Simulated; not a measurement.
# GaP: vibrational heat capacity

GaP (space group F4̄3m, No. 216); a = 5.452 Å. The phonons behind the curve were computed with r²SCAN from displaced atoms in supercells that cover a 6 × 6 × 6 mesh of wavevectors (a plane-wave cutoff of 500 eV and 12 × 12 × 12 k-points for the unit cell), at the computed lattice constants.

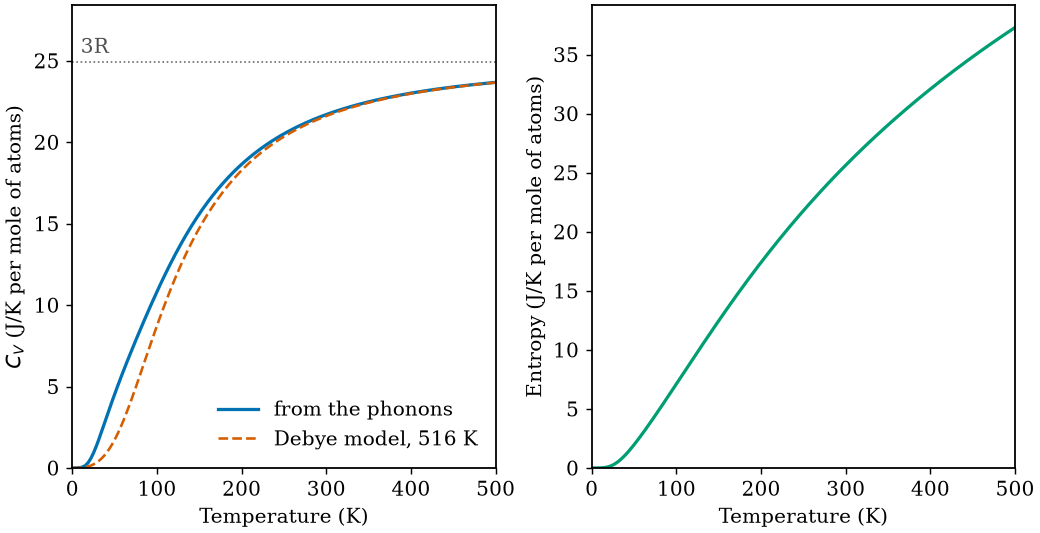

At 300 K the heat capacity is 21.7 J/K per mole of atoms, 87 % of the classical 3R = 24.9. It passes half of the classical value at 115 K. The highest phonon frequency is 397 cm⁻¹, which corresponds to 571 K: far below that temperature the stiffest modes are hardly excited. The dashed line is a Debye model with 516 K, taken from the second moment of the spectrum. It departs most near 62 K, where it is 3.1 J/K lower than the sum over the computed modes. The vibrational entropy at 300 K is 25.6 J/K per mole of atoms. The calculation is harmonic and at constant volume, so a measured heat capacity at constant pressure lies somewhat higher at high temperature.

Cost of the run (finite-displacement phonons and thermal conductivity, r2SCAN, GaP, 2 atoms in the unit cell, k-mesh 12×12×12, cutoff 500 eV, q-mesh 6×6×6, third-order supercell 3×3×3, dense mesh 19×19×19): 15 min of wall time on 1 × NVIDIA GB200 (shared by up to 2 runs) with 18 threads of Arm Neoverse V2, shared host.
